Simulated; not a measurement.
## Two runs on ZrS₂

System: ZrS₂ (slab, 6 atoms in the cell).
Method of run A: DFT PBE+D3(BJ), scalar-relativistic, plane waves, PAW, no spin polarisation.

The structure derives from an entry of the Crystallography Open Database. The input holds or restrains some coordinates. Text and figures count atoms from 1; the logs count them from 0 in places.

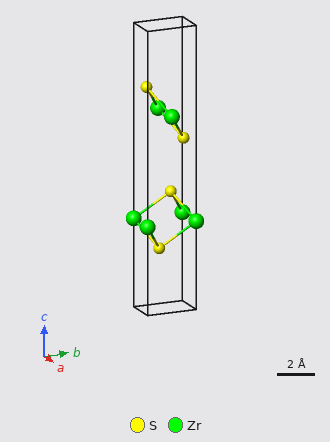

Figure 1. The starting structure (ball-and-stick view of the cell of the calculation, with the vacuum cut short, seen slightly off an axis).

**The input, run A**
```yaml
crystal:
  lattice:
    - [3.6485684075, 0.0, 0.0]
    - [-1.8242842038, 3.1597529283, 0.0]
    - [0.0, 0.0, 23.3341557768]
  atoms:
    - { symbol: S, position: [0.6666666667, 0.3333333333, 0.1928503453] }
    - { symbol: Zr, position: [0.0, 0.0, 0.255352561] }
    - { symbol: S, position: [0.3333333333, 0.6666666667, 0.3176554912] }
    - { symbol: S, position: [0.6666666667, 0.8333333333, 0.4508845335] }
    - { symbol: Zr, position: [0.0, 0.5, 0.5131883074] }
    - { symbol: S, position: [0.3333333333, 1.1666666667, 0.5756910011] }
basis:
  ecutwfc: 420
kpoints:
  mp_grid: { grid: [9, 9, 1] }
hamiltonian:
  xc: pbe
  dispersion: d3bj
scf:
  occupations: { method: gaussian, width: 0.05 }
output:
  forces: true
  eigenvalues: true
relax:
  adjacent_minimum: "off"
  f_tol: 0.003
  max_steps: 20
  constraints: [{ site: 0 }, { sites: [1, 2, 3, 4, 5], fix: xy }]
efield:
  axis: 3
  dipole_correction: true
  ramp_width: 0.04
```

Launched with:
```bash
dft run input.yaml --threads 1 --pin off --max-ram 3072MiB --backend cpu --events-out ev --progress --plain --runs-dir out
```

Hardware: 1 thread of Arm Neoverse V1, 24 GiB of memory available, shared host.

**Output, shortened to warnings, some set-up lines, iterations and results (run A)**
```
Basis set: ecut = 420 eV, 5189 PW (Γ), exchange–correlation on 50×50×320 points (8 copies of the dense FFT grid, shifted against one another)
Symmetry: 2 space group operations
k-points: 25 of 81 (time reversal used)
Initial density: superposition of atomic densities (neutral atoms: chi_scale 0, normalization atom), corrected by the library's trained network
[...]
SCF iter   1: F=—  HF=-11986.963710 eV  |F-HF|=—  |Δ(HF+E_count)|=         —  Δρ=1.06e-3  dr2=1.04e-2  ethr=1.77e-3  p=-0.000 e·Å  D=-5.25e-7 V/Å  ΔV_dip=0.00 eV  …
SCF iter   2: F=—  HF=-11986.966137 eV  |F-HF|=—  |Δ(HF+E_count)|=   2.43e-3  Δρ=6.36e-4  dr2=1.83e-3  ethr=2.16e-5  p=-0.000 e·Å  D=-2.86e-6 V/Å  ΔV_dip=0.00 eV  …
SCF iter   3: F=—  HF=-11986.966302 eV  |F-HF|=—  |Δ(HF+E_count)|=   1.64e-4  Δρ=3.12e-4  dr2=4.83e-4  ethr=3.82e-6  p=0.000 e·Å  D=4.71e-6 V/Å  ΔV_dip=-0.00 eV  …
SCF iter   4: F=—  HF=-11986.966593 eV  |F-HF|=—  |Δ(HF+E_count)|=   2.91e-4  Δρ=1.48e-4  dr2=1.06e-4  ethr=1.01e-6  p=-0.000 e·Å  D=-4.18e-6 V/Å  ΔV_dip=0.00 eV  …
SCF iter   5: F=—  HF=-11986.966885 eV  |F-HF|=—  |Δ(HF+E_count)|=   2.92e-4  Δρ=4.31e-5  dr2=1.97e-5  ethr=2.20e-7  p=0.000 e·Å  D=3.64e-6 V/Å  ΔV_dip=-0.00 eV  …
[... 27 lines ...]
SCF iter   3: F=—  HF=-11986.968087 eV  |F-HF|=—  |Δ(HF+E_count)|=   6.42e-8  Δρ=8.22e-6  dr2=1.68e-7  ethr=1.19e-9  p=-0.000 e·Å  D=-3.59e-5 V/Å  ΔV_dip=0.00 eV  …
SCF iter   4: F=—  HF=-11986.968087 eV  |F-HF|=—  |Δ(HF+E_count)|=   6.16e-9  Δρ=1.96e-6  dr2=5.20e-8  ethr=3.49e-10  p=-0.000 e·Å  D=-4.48e-5 V/Å  ΔV_dip=0.00 eV  …
SCF iter   5: F=-11986.968087 eV  HF=-11986.968087 eV  |F-HF|=2.58e-10  |Δ(HF+E_count)|=   5.83e-9  Δρ=8.62e-7  dr2=2.45e-9  ethr=1.87e-11  p=-0.000 e·Å  D=-3.06e-5 V/Å  …
SCF 4 converged in 5 iterations: F = -11986.968087 eV  dr2 = 2.45e-9
relax step   4: F+E_penalty+E_count = -11986.96808663 eV  Δ(F+E_penalty+E_count) = -7.243e-6 eV  max|allowed force component| = 1.344e-3 eV/Å  Δτ_max = 0.0011 Å  (5 SCF …
SCF converged after 5 iterations
Free energy (F): -11986.968087 eV
Harris-Foulkes:  -11986.968087 eV  (|F-HF|=2.58e-10)
Internal energy: -11986.968087 eV  (E = F + TS)
E sigma→0 (E₀):  -11986.968087 eV
Fermi energy:    0.852163 eV
Dipole field:    D = -0.000041 V/Å  (p = -0.000062 e·Å, saw-weighted, corrected)
Work function:   Φ+ = 5.9178 eV   Φ− = 5.9168 eV
Levels:          The Fermi level and band energies are counted from a zero that moves with the ramp; work functions are not
--- Per-component energies (eV) ---
  E_band       = -646.510777
  E_kinetic    = 1093.929959
  E_local      = -21444.989526  (includes V_loc(G=0)·N_el)
  E_nonlocal   = 269.223279
  E_hartree    = 10173.913250
  E_xc         = -713.879527
  E_vxc        = -734.077119  (∫ρ·V_xc dr)
  E_paw        = -8307.687355  (= ΣΔE_a)
  E_vpaw       = -178.424454  (= ΣTr[D̂ρ^β])
  E_aug_tail   = 0.000054  (compensation charges beyond the density's cutoff)
  E_efield     = 0.000000  (sawtooth field / dipole correction)
  E_vefield    = 0.000068  (∫n·V_field dr)
  E_ewald      = 6944.256228
  E_disp       = -1.734449  (pairwise vdW)
  E_smearing   = -0.000000  (= −TS)
  E_closure    = -0.000000  (closes the sum)
  Σ components = -11986.968087   (vs F -11986.968087, Δ=0.00e0)
--- Forces (eV/Å), atoms counted from 1 ---
  atom   1  S     -0.00730048    -0.00421494    -0.00257366
  atom   2  Zr     0.00299931     0.00173165     0.00064155
  atom   3  S     -0.03110987    -0.01796129     0.00134361
  atom   4  S      0.03111121     0.01796206    -0.00094575
  atom   5  Zr    -0.00299790    -0.00173084     0.00118066
  atom   6  S      0.00729762     0.00421328     0.00033494
  max |Σ_I F_I| component: 1.87e-5 eV/Å
--- Relaxed structure (4 steps of the walk, 4 accepted, 0 SCFs on fresh bases) ---
  F+E_penalty+E_count = -11986.96808663 eV   max|allowed force component| = 1.344e-3 eV/Å
  atoms:
    - { symbol: S, position: [0.6666666666999999, 0.33333333335000004, 0.1928503453] }
    - { symbol: Zr, position: [0.0, 0.0, 0.2553497584291898] }
    - { symbol: S, position: [0.33333333330000003, 0.6666666666500002, 0.3176378859874426] }
    - { symbol: S, position: [0.6666666666999999, 0.83333333335, 0.45382498226786244] }
    - { symbol: Zr, position: [5.551115123125783e-17, 0.5, 0.5161131741935368] }
    - { symbol: S, position: [0.33333333330000015, 1.1666666666500003, 0.5786225311850911] }
```

The input of run B differs as follows (lines with − go, lines with + come):
```diff
-  mp_grid: { grid: [9, 9, 1] }
+  mp_grid: { grid: [3, 3, 1] }
```

How does run B compare with run A?

The free energy of run B is 57.9 meV per atom higher, which measures how much it depends on this numerical setting. The gap on the mesh goes from 0.99 to 1.13 eV. The SCF takes 30 iterations over all geometry steps against 29. The irreducible k-points go from 25 to 4. On the same kind of shared host run B took about 0.18 times as long.

**Output, shortened to warnings, some set-up lines, iterations and results (run B)**
```
Basis set: ecut = 420 eV, 5189 PW (Γ), exchange–correlation on 50×50×320 points (8 copies of the dense FFT grid, shifted against one another)
Symmetry: 2 space group operations
k-points: 4 of 9 (time reversal used)
Initial density: superposition of atomic densities (neutral atoms: chi_scale 0, normalization atom), corrected by the library's trained network
[...]
SCF iter   1: F=—  HF=-11986.619893 eV  |F-HF|=—  |Δ(HF+E_count)|=         —  Δρ=2.45e-3  dr2=3.60e-2  ethr=1.77e-3  p=-0.000 e·Å  D=-5.25e-7 V/Å  ΔV_dip=0.00 eV  …
SCF iter   2: F=—  HF=-11986.617995 eV  |F-HF|=—  |Δ(HF+E_count)|=   1.90e-3  Δρ=1.19e-3  dr2=5.57e-3  ethr=7.50e-5  p=0.000 e·Å  D=9.29e-6 V/Å  ΔV_dip=-0.00 eV  …
SCF iter   3: F=—  HF=-11986.617725 eV  |F-HF|=—  |Δ(HF+E_count)|=   2.71e-4  Δρ=6.09e-4  dr2=1.34e-3  ethr=1.16e-5  p=-0.000 e·Å  D=-5.00e-6 V/Å  ΔV_dip=0.00 eV  …
SCF iter   4: F=—  HF=-11986.618073 eV  |F-HF|=—  |Δ(HF+E_count)|=   3.49e-4  Δρ=3.64e-4  dr2=9.12e-4  ethr=2.80e-6  p=0.000 e·Å  D=1.39e-5 V/Å  ΔV_dip=-0.00 eV  …
SCF iter   5: F=—  HF=-11986.618099 eV  |F-HF|=—  |Δ(HF+E_count)|=   2.61e-5  Δρ=1.03e-4  dr2=6.39e-5  ethr=1.90e-6  p=0.000 e·Å  D=3.13e-6 V/Å  ΔV_dip=-0.00 eV  …
[... 28 lines ...]
SCF iter   5: F=—  HF=-11986.620956 eV  |F-HF|=—  |Δ(HF+E_count)|=   4.36e-5  Δρ=7.85e-6  dr2=3.08e-7  ethr=6.83e-9  p=-0.000 e·Å  D=-1.16e-5 V/Å  ΔV_dip=0.00 eV  …
SCF iter   6: F=—  HF=-11986.620956 eV  |F-HF|=—  |Δ(HF+E_count)|=   1.64e-8  Δρ=1.83e-6  dr2=1.41e-8  ethr=6.42e-10  p=-0.000 e·Å  D=-1.74e-5 V/Å  ΔV_dip=0.00 eV  …
SCF iter   7: F=-11986.620956 eV  HF=-11986.620956 eV  |F-HF|=1.69e-9  |Δ(HF+E_count)|=  8.29e-10  Δρ=6.88e-7  dr2=3.17e-9  ethr=1.87e-11  p=-0.000 e·Å  D=-1.05e-5 V/Å  …
SCF 4 converged in 7 iterations: F = -11986.620956 eV  dr2 = 3.17e-9
relax step   4: F+E_penalty+E_count = -11986.62095619 eV  Δ(F+E_penalty+E_count) = -1.548e-5 eV  max|allowed force component| = 2.642e-3 eV/Å  Δτ_max = 0.0072 Å  (7 SCF …
SCF converged after 7 iterations
Free energy (F): -11986.620956 eV
Harris-Foulkes:  -11986.620956 eV  (|F-HF|=1.69e-9)
Internal energy: -11986.620956 eV  (E = F + TS)
E sigma→0 (E₀):  -11986.620956 eV
Fermi energy:    0.960217 eV
Dipole field:    D = -0.000014 V/Å  (p = -0.000020 e·Å, saw-weighted, corrected)
Work function:   Φ+ = 5.8017 eV   Φ− = 5.8013 eV
Levels:          The Fermi level and band energies are counted from a zero that moves with the ramp; work functions are not
--- Per-component energies (eV) ---
  E_band       = -646.368585
  E_kinetic    = 1096.200475
  E_local      = -21698.549491  (includes V_loc(G=0)·N_el)
  E_nonlocal   = 268.802559
  E_hartree    = 10300.235186
  E_xc         = -714.560090
  E_vxc        = -734.953487  (∫ρ·V_xc dr)
  E_paw        = -8307.672414  (= ΣΔE_a)
  E_vpaw       = -178.335612  (= ΣTr[D̂ρ^β])
  E_aug_tail   = 0.000053  (compensation charges beyond the density's cutoff)
  E_efield     = 0.000000  (sawtooth field / dipole correction)
  E_vefield    = -0.000001  (∫n·V_field dr)
  E_ewald      = 7070.667080
  E_disp       = -1.744315  (pairwise vdW)
  E_smearing   = -0.000000  (= −TS)
  E_closure    = -0.000000  (closes the sum)
  Σ components = -11986.620956   (vs F -11986.620956, Δ=0.00e0)
--- Forces (eV/Å), atoms counted from 1 ---
  atom   1  S     -0.00626787    -0.00361876    -0.00147792
  atom   2  Zr     0.00438333     0.00253072     0.00264238
  atom   3  S     -0.03378273    -0.01950447    -0.00112214
  atom   4  S      0.03378077     0.01950334     0.00173861
  atom   5  Zr    -0.00438215    -0.00253004    -0.00239763
  atom   6  S      0.00626809     0.00361889     0.00063643
  max |Σ_I F_I| component: 1.97e-5 eV/Å
--- Relaxed structure (4 steps of the walk, 3 accepted, 0 SCFs on fresh bases) ---
  F+E_penalty+E_count = -11986.62095619 eV   max|allowed force component| = 2.642e-3 eV/Å
  atoms:
    - { symbol: S, position: [0.6666666666999999, 0.33333333335000004, 0.1928503453] }
    - { symbol: Zr, position: [0.0, 0.0, 0.2548926178468065] }
    - { symbol: S, position: [0.33333333330000003, 0.6666666666500002, 0.31678399533507917] }
    - { symbol: S, position: [0.6666666666999999, 0.83333333335, 0.45168350917936667] }
    - { symbol: Zr, position: [5.551115123125783e-17, 0.5, 0.5135770160655029] }
    - { symbol: S, position: [0.33333333330000015, 1.1666666666500003, 0.575622764351854] }
```

**The two runs side by side**

| quantity | run A | run B |
| --- | --- | --- |
| outcome | converged | converged |
| free energy per atom (eV) | −1997.8280 | −1997.7702 |
| gap on the mesh (eV) | 0.99 | 1.13 |
| work function (eV) | 5.92 | – |
| largest force (eV/Å) | 0.036 | 0.039 |
| SCF iterations | 29 | 30 |
| irreducible k-points | 25 | 4 |
| wall time (shared host) | 73 s | 13 s |

For run B: These settings are looser than, or depart from, a standard set-up, so the numbers are not reference values for this system.
